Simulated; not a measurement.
# C₂H₇BCl₂O: single points with varied inputs, part 2 of 2

Gaussian basis; the settings change from run to run. The steps go on from the part before.

## (6) LC-wPBE/6-31G*

Options: coordinates scaled by 1.12.

Contents of in.yaml:

```yaml
crystal:
  periodic: [false, false, false]
  atoms:
    - {symbol: C, position_ang: [-0.761673, 2.061741, -0.354205]}
    - {symbol: O, position_ang: [-0.456468, 0.495207, -0.626742]}
    - {symbol: B, position_ang: [0.343361, -0.518799, 0.676244]}
    - {symbol: C, position_ang: [0.471414, -2.135886, -0.029338]}
    - {symbol: Cl, position_ang: [-0.912836, -0.351749, 2.278595]}
    - {symbol: Cl, position_ang: [2.165723, 0.411703, 0.985655]}
    - {symbol: H, position_ang: [0.278327, 2.646878, -0.100654]}
    - {symbol: H, position_ang: [-1.307277, 2.511731, -1.347028]}
    - {symbol: H, position_ang: [-1.511186, 2.093961, 0.602471]}
    - {symbol: H, position_ang: [0.169564, 0.391057, -1.503536]}
    - {symbol: H, position_ang: [-0.629062, -2.607730, -0.284790]}
    - {symbol: H, position_ang: [1.153914, -2.153630, -1.049309]}
    - {symbol: H, position_ang: [1.019046, -2.883238, 0.769213]}
basis:
  gaussian: {orbitals: "6-31G*"}
hamiltonian: {xc: {name: LC-wPBE}}
output: {forces: true}
```

Started as:

```
$ dft run in.yaml --threads 4 --pin off --events-out ev --progress --plain --max-ram 11315MiB
```

What it wrote, cut to the lines that bear on the results:

```text
Functional definition: LC-wPBE
  name "LC-wPBE"
  cite "Vydrov & Scuseria, J. Chem. Phys. 125, 234109 (2006) doi:10.1063/1.2409292"
  cite "Heyd & Scuseria, J. Chem. Phys. 120, 7274 (2004) doi:10.1063/1.1668634"
  cite "Ernzerhof & Perdew, J. Chem. Phys. 109, 3313 (1998) doi:10.1063/1.476928"
  cite "Perdew, Burke & Ernzerhof, Phys. Rev. Lett. 77, 3865 (1996) doi:10.1103/PhysRevLett.77.3865"
  parent pbe
[...]
1380 factors; their error is unknown
420 factors; integrals over basis functions are off by at most 1.7e-5 eV
[...]
mean field -29945.08135582 eV, -1100.4614423212 hartree, gradient 2.9e-5 eV, S^2 0.000000; 0 other end points of the search recorded, 0 dependent functions left out
[...]
reference -29945.08135582 eV, -1100.4614423214 hartree; 33, 33 occupied and 79, 79 virtual orbitals, 1380 factors
Total energy: -29945.08135582 eV, -1100.4614423214 hartree
[...]
Atom 3 at     0.471414    -2.135886    -0.029338 Å, force     0.063807    -0.212740     0.022595 eV/Å
Atom 4 at    -0.912836    -0.351749     2.278595 Å, force     2.006934    -0.084774    -2.675719 eV/Å
Atom 5 at     2.165723     0.411703     0.985655 Å, force    -2.868466    -1.263554    -0.531333 eV/Å
Atom 6 at     0.278327     2.646878    -0.100654 Å, force    -2.758647    -1.830596    -0.733812 eV/Å
Atom 7 at    -1.307277     2.511731    -1.347028 Å, force     1.539801    -1.469980     2.629239 eV/Å
Atom 8 at    -1.511186     2.093961     0.602471 Å, force     2.121067    -0.413835    -2.651419 eV/Å
Atom 9 at     0.169564     0.391057    -1.503536 Å, force    -2.133967     0.599358     3.252082 eV/Å
Atom 10 at    -0.629062    -2.607730    -0.284790 Å, force     2.927371     1.343153     0.700505 eV/Å
Atom 11 at     1.153914    -2.153630    -1.049309 Å, force    -1.818539     0.133395     2.710344 eV/Å
Atom 12 at     1.019046    -2.883238     0.769213 Å, force    -1.470640     2.082895    -2.075774 eV/Å
Dipole moment:    -0.385926     0.564677    -1.144473 e Å
```

It took 2 s on 4 threads of Arm Neoverse V1, shared host.

Largest force 3.936 eV/Å, dipole 6.40 D.

## (7) B2GP-PLYP/aug-cc-pVTZ

Set apart from the defaults: charge +1, multiplicity 2.

Contents of in.yaml:

```yaml
crystal:
  periodic: [false, false, false]
  atoms:
    - {symbol: C, position_ang: [-0.680065, 1.840840, -0.316254]}
    - {symbol: O, position_ang: [-0.407561, 0.442149, -0.559592]}
    - {symbol: B, position_ang: [0.306572, -0.463214, 0.603790]}
    - {symbol: C, position_ang: [0.420906, -1.907041, -0.026195]}
    - {symbol: Cl, position_ang: [-0.815033, -0.314062, 2.034460]}
    - {symbol: Cl, position_ang: [1.933681, 0.367592, 0.880050]}
    - {symbol: H, position_ang: [0.248506, 2.363284, -0.089869]}
    - {symbol: H, position_ang: [-1.167211, 2.242617, -1.202704]}
    - {symbol: H, position_ang: [-1.349274, 1.869608, 0.537921]}
    - {symbol: H, position_ang: [0.151397, 0.349158, -1.342443]}
    - {symbol: H, position_ang: [-0.561662, -2.328330, -0.254277]}
    - {symbol: H, position_ang: [1.030280, -1.922884, -0.936883]}
    - {symbol: H, position_ang: [0.909862, -2.574320, 0.686797]}
basis:
  gaussian: {orbitals: aug-cc-pVTZ}
total_charge: 1
magnetization: {spin_polarized: true, initial_magnetization: 1}
hamiltonian: {xc: {name: B2GP-PLYP}}
```

Launched as before.

What it wrote, cut to the lines that bear on the results:

```text
Functional definition: B2GP-PLYP
  name "B2GP-PLYP"
  cite "Karton, Tarnopolsky, Lamère, Schatz & Martin, J. Phys. Chem. A 112, 12868 (2008) doi:10.1021/jp801805p"
  cite "Becke, Phys. Rev. A 38, 3098 (1988) doi:10.1103/PhysRevA.38.3098"
  cite "Lee, Yang & Parr, Phys. Rev. B 37, 785 (1988) doi:10.1103/PhysRevB.37.785"
[...]
2516 factors; integrals over basis functions are off by at most 8.2e-4 eV
[...]
mean field -29925.52079652 eV, -1099.7426050254 hartree, gradient 4.7e-6 eV, S^2 0.760605; 6 other end points of the search recorded, 0 dependent functions left out
14 core orbitals not correlated: weight in the atoms' cores, before any rotation towards them, 1.000 or more for the frozen orbitals, at most 0.000 for the correlated occupied ones
reference -29925.52094124 eV, -1099.7426103438 hartree; 19, 18 occupied and 412, 413 virtual orbitals, 2516 factors
second order -33.99744454 eV of doubles, -0.00000000 eV of singles
Total energy: -29937.76002127 eV, -1100.1923882391 hartree
```

It took 3 min on 4 threads of Arm Neoverse V1, shared host; peak memory 3.7 GiB.

⟨S²⟩ 0.761.

## (8) RPBE/cc-pVTZ

Set apart from the defaults: D3(BJ) with three-body dispersion, high accuracy.

in.yaml, as its differences from that of step 7:

```diff
@@ -17,5 +17,4 @@
 basis:
-  gaussian: {orbitals: aug-cc-pVTZ}
-total_charge: 1
-magnetization: {spin_polarized: true, initial_magnetization: 1}
-hamiltonian: {xc: {name: B2GP-PLYP}}
+  gaussian: {orbitals: cc-pVTZ}
+hamiltonian: {xc: {name: RPBE}, dispersion: d3bjatm}
+accuracy: high
```

Launched as before.

What it wrote:

```text
Functional definition: RPBE
  name "RPBE"
  cite "Hammer, Hansen & Nørskov, Phys. Rev. B 59, 7413 (1999) doi:10.1103/PhysRevB.59.7413"
  cite "Perdew, Burke & Ernzerhof, Phys. Rev. Lett. 77, 3865 (1996) doi:10.1103/PhysRevLett.77.3865"
  parameter kappa = 0.804
  parameter beta = 0.06672455060314922
  exchange = rpbe_x(kappa = kappa, mu = beta*pi^2/3)
  correlation = pbe_c(beta = beta)
5169 factors; integrals over basis functions are off by at most 8.0e-9 eV
mean field evaluation 1: about -29947.5259 eV, gradient 7.4e1 eV
mean field evaluation 2: about -29929.0017 eV, gradient 1.1e2 eV
mean field evaluation 4: about -29959.5469 eV, gradient 9.5e0 eV
mean field evaluation 8: about -29959.7171 eV, gradient 8.3e-1 eV
mean field evaluation 16: about -29959.7184 eV, gradient 7.7e-5 eV
mean field -29959.71841695 eV, -1100.9993443964 hartree, gradient 3.9e-8 eV, S^2 0.000000; 0 other end points of the search recorded, 0 dependent functions left out
reference -29959.71842085 eV, -1100.9993445398 hartree; 33, 33 occupied and 253, 253 virtual orbitals, 5169 factors
Total energy: -29961.28266645 eV, -1101.0568295052 hartree
```

It took 25 s on 4 threads of Arm Neoverse V1, shared host; peak memory 2.5 GiB.

## (9) PBE/def2-mTZVPP

This run has D3(BJ) dispersion.

in.yaml, as its differences from that of step 8:

```diff
@@ -17,4 +17,4 @@
 basis:
-  gaussian: {orbitals: cc-pVTZ}
-hamiltonian: {xc: {name: RPBE}, dispersion: d3bjatm}
-accuracy: high
+  gaussian: {orbitals: def2-mTZVPP}
+hamiltonian: {xc: {name: PBE}, dispersion: d3bj}
+output: {forces: true}
```

The command is unchanged.

What it wrote, cut to the lines that bear on the results:

```text
Functional definition: PBE
  name "PBE"
  cite "Perdew, Burke & Ernzerhof, Phys. Rev. Lett. 77, 3865 (1996) doi:10.1103/PhysRevLett.77.3865"
  parent pbe
[...]
1623 factors; their error is unknown
[...]
mean field -29944.97124144 eV, -1100.4573956923 hartree, gradient 3.4e-5 eV, S^2 0.000000; 0 other end points of the search recorded, 0 dependent functions left out
[...]
reference -29944.97128256 eV, -1100.4573972034 hartree; 33, 33 occupied and 137, 137 virtual orbitals, 1623 factors
Total energy: -29945.31302886 eV, -1100.4699561486 hartree
Atom 0 at    -0.680065     1.840840    -0.316254 Å, force    -0.036553     0.351483    -0.002975 eV/Å
Atom 1 at    -0.407561     0.442149    -0.559592 Å, force    -0.431118    -0.406873     0.151007 eV/Å
Atom 2 at     0.306572    -0.463214     0.603790 Å, force     0.051756    -0.140200     0.007415 eV/Å
Atom 3 at     0.420906    -1.907041    -0.026195 Å, force    -0.024273     0.116598     0.005202 eV/Å
Atom 4 at    -0.815033    -0.314062     2.034460 Å, force    -0.217614     0.010991     0.272897 eV/Å
Atom 5 at     1.933681     0.367592     0.880050 Å, force     0.320668     0.142827     0.051771 eV/Å
Atom 6 at     0.248506     2.363284    -0.089869 Å, force     0.251809     0.152798     0.072387 eV/Å
Atom 7 at    -1.167211     2.242617    -1.202704 Å, force    -0.129603     0.107893    -0.224913 eV/Å
Atom 8 at    -1.349274     1.869608     0.537921 Å, force    -0.178803    -0.000542     0.235541 eV/Å
Atom 9 at     0.151397     0.349158    -1.342443 Å, force     0.360852    -0.039987    -0.470327 eV/Å
Atom 10 at    -0.561662    -2.328330    -0.254277 Å, force    -0.230343    -0.112365    -0.053170 eV/Å
Atom 11 at     1.030280    -1.922884    -0.936883 Å, force     0.146772    -0.022364    -0.210433 eV/Å
Atom 12 at     0.909862    -2.574320     0.686797 Å, force     0.116451    -0.160258     0.165596 eV/Å
Dipole moment:    -0.306171     0.467394    -0.896304 e Å
```

Wall time 2.4 s (4 threads of Arm Neoverse V1, shared host).

Largest force 0.612 eV/Å, dipole 5.07 D.

## (10) SPW92/x2c-TZVPPall

This run has coordinates scaled by 1.12.

Contents of in.yaml:

```yaml
crystal:
  periodic: [false, false, false]
  atoms:
    - {symbol: C, position_ang: [-0.761673, 2.061741, -0.354205]}
    - {symbol: O, position_ang: [-0.456468, 0.495207, -0.626742]}
    - {symbol: B, position_ang: [0.343361, -0.518799, 0.676244]}
    - {symbol: C, position_ang: [0.471414, -2.135886, -0.029338]}
    - {symbol: Cl, position_ang: [-0.912836, -0.351749, 2.278595]}
    - {symbol: Cl, position_ang: [2.165723, 0.411703, 0.985655]}
    - {symbol: H, position_ang: [0.278327, 2.646878, -0.100654]}
    - {symbol: H, position_ang: [-1.307277, 2.511731, -1.347028]}
    - {symbol: H, position_ang: [-1.511186, 2.093961, 0.602471]}
    - {symbol: H, position_ang: [0.169564, 0.391057, -1.503536]}
    - {symbol: H, position_ang: [-0.629062, -2.607730, -0.284790]}
    - {symbol: H, position_ang: [1.153914, -2.153630, -1.049309]}
    - {symbol: H, position_ang: [1.019046, -2.883238, 0.769213]}
basis:
  gaussian: {orbitals: x2c-TZVPPall}
hamiltonian: {xc: {name: SPW92}}
```

Launched as before.

What it wrote:

```text
Functional definition: SPW92
  name "SPW92"
  cite "Dirac, Proc. Camb. Phil. Soc. 26, 376 (1930) doi:10.1017/S0305004100016108"
  cite "Slater, Phys. Rev. 81, 385 (1951) doi:10.1103/PhysRev.81.385"
  cite "Perdew & Wang, Phys. Rev. B 45, 13244 (1992) doi:10.1103/PhysRevB.45.13244"
  exchange = slater_x
  correlation = pw_c
1688 factors; their error is unknown
mean field evaluation 1: about -29902.3851 eV, gradient 7.1e1 eV
mean field evaluation 2: about -29876.5248 eV, gradient 1.2e2 eV
mean field evaluation 4: about -29913.5275 eV, gradient 1.2e1 eV
mean field evaluation 8: about -29913.8307 eV, gradient 1.1e-1 eV
mean field evaluation 16: about -29913.7980 eV, gradient 2.4e-3 eV
mean field -29913.79799113 eV, -1099.3117998735 hartree, gradient 1.9e-5 eV, S^2 0.000000; 0 other end points of the search recorded, 0 dependent functions left out
reference -29913.79803667 eV, -1099.3118015470 hartree; 33, 33 occupied and 273, 273 virtual orbitals, 1688 factors
Total energy: -29913.79803667 eV, -1099.3118015470 hartree
Relativity: scalar
```

Wall time 2.5 s (4 threads of Arm Neoverse V1, shared host).

## (11) The runs in one table

```csv
level,charge,multiplicity,geometry,functions,energy (eV),time
BHLYP/def2-SVPD,0,3,relaxed,193,-29938.992,38 s
B97/x2c-TZVPPall,0,1,shaken,306,-30035.782,17 s
wB97X/def2-TZVPD,0,1,relaxed,306,-29960.963,20 s
RPA/ANO-RCC-VTZP,0,3,relaxed,286,-30001.160,1.9 min
LC-wPBE/6-31G*,0,1,scaled,112,-29945.081,2 s
B2GP-PLYP/aug-cc-pVTZ,1,2,relaxed,445,-29937.760,3 min
RPBE/cc-pVTZ,0,1,relaxed,286,-29961.283,25 s
PBE/def2-mTZVPP,0,1,relaxed,170,-29945.313,2.4 s
SPW92/x2c-TZVPPall,0,1,scaled,306,-29913.798,2.5 s
```

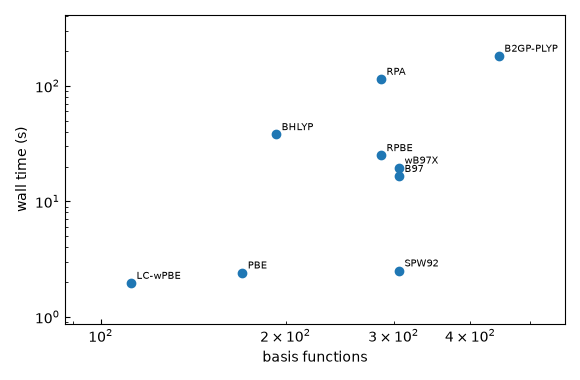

Wall time against the number of basis functions (shared host).

## (12) Results

What follows sums up all 2 parts.

| quantity | value |
| --- | --- |
| runs | 9 |
| quickest | LC-wPBE/6-31G*, 2 s |
| slowest | B2GP-PLYP/aug-cc-pVTZ, 3 min |
| spread of total energies, same state and geometry | 16.0 eV |

**Reading.** Run time spans a factor of 93, from LC-wPBE/6-31G* to B2GP-PLYP/aug-cc-pVTZ. The jobs differ in tasks and options as well as level. The totals spread over 16 eV; they can't be compared across methods or bases. At the PBE0-D4/def2-TZVP geometry and in the same state, the sound runs without point charges leave forces up to 0.61 eV/Å (PBE/def2-mTZVPP), against 6.7 eV/Å where the atoms were moved.
